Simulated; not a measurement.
# Single-point calculation, with input and output: CH9GeNSi (charge +1)

System: CH9GeNSi, charge +1, multiplicity 2.
Method: UKS SVWN5/def2-SVPD.

The geometry comes from this level: PBE0-D4/def2-TZVP.

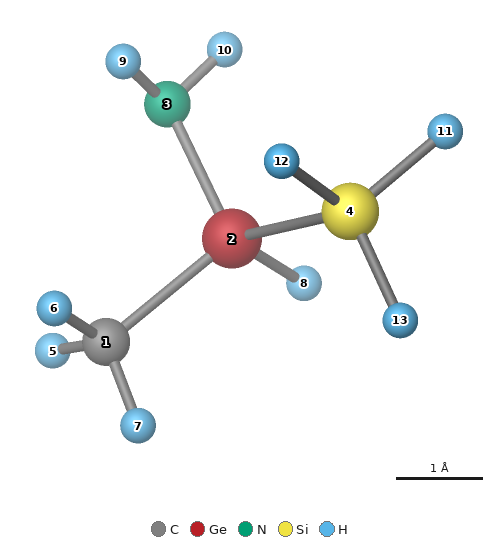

**Figure 1.** The structure (ball-and-stick view, seen at an oblique angle; atoms are numbered from 1 in the order of the input). Sticks mark near contacts.

### Summary

- outcome: converged
- total energy: −66908.9894 eV
- ⟨S²⟩: 0.752
- SCF solution under orbital rotations: stable
- hardware: 4 threads of Arm Neoverse V1, 23 GiB of memory available, shared host
- wall time: 2.9 s (CPU time 10 s)
- peak memory: 0.58 GiB

### Input file
```yaml
crystal:
  periodic: [false, false, false]
  atoms:
    - {symbol: C, position_ang: [-1.344667, 1.118561, -0.741364]}
    - {symbol: Ge, position_ang: [-0.468826, -0.435412, 0.050401]}
    - {symbol: N, position_ang: [0.095849, -1.500049, -1.358732]}
    - {symbol: Si, position_ang: [1.324896, 0.226059, 1.496425]}
    - {symbol: H, position_ang: [-2.136301, 0.784131, -1.413008]}
    - {symbol: H, position_ang: [-0.626177, 1.709494, -1.311837]}
    - {symbol: H, position_ang: [-1.776730, 1.753372, 0.033521]}
    - {symbol: H, position_ang: [-1.482671, -1.300321, 0.829766]}
    - {symbol: H, position_ang: [0.835452, -1.083632, -1.909522]}
    - {symbol: H, position_ang: [0.406634, -2.418540, -1.070892]}
    - {symbol: H, position_ang: [1.994008, -0.968578, 2.081892]}
    - {symbol: H, position_ang: [2.342304, 0.985436, 0.715646]}
    - {symbol: H, position_ang: [0.856631, 1.094580, 2.612505]}
basis:
  gaussian: {orbitals: def2-SVPD}
total_charge: 1
magnetization: {spin_polarized: true, initial_magnetization: 1}
hamiltonian: {xc: {name: SVWN5}}
```

Run as:
```bash
dft run in.yaml --threads 4 --pin off --events-out ev --progress --plain --max-ram 10444MiB
```

### What the program printed
```
Functional definition: SVWN5
  name "SVWN5"
  cite "Dirac, Proc. Camb. Phil. Soc. 26, 376 (1930) doi:10.1017/S0305004100016108"
  cite "Slater, Phys. Rev. 81, 385 (1951) doi:10.1103/PhysRev.81.385"
  cite "Vosko, Wilk & Nusair, Can. J. Phys. 58, 1200 (1980) doi:10.1139/p80-159"
  exchange = slater_x
  correlation = vwn5_c
1557 factors; their error is unknown
mean field evaluation 1: about -66884.1194 eV, gradient 7.5e1 eV
mean field evaluation 2: about -66773.9659 eV, gradient 1.3e2 eV
mean field evaluation 4: about -66903.5622 eV, gradient 3.1e1 eV
mean field evaluation 8: about -66909.0402 eV, gradient 3.1e-1 eV
mean field evaluation 16: about -66908.9894 eV, gradient 1.6e-3 eV
mean field evaluation 32: about -66907.9463 eV, gradient 2.3e0 eV
mean field -66908.98937457 eV, -2458.8600069736 hartree, gradient 5.0e-6 eV, S^2 0.751976; 4 other end points of the search recorded, 0 dependent functions left out
reference -66908.98942250 eV, -2458.8600087351 hartree; 34, 33 occupied and 140, 141 virtual orbitals, 1557 factors
Total energy: -66908.98942250 eV, -2458.8600087351 hartree
```
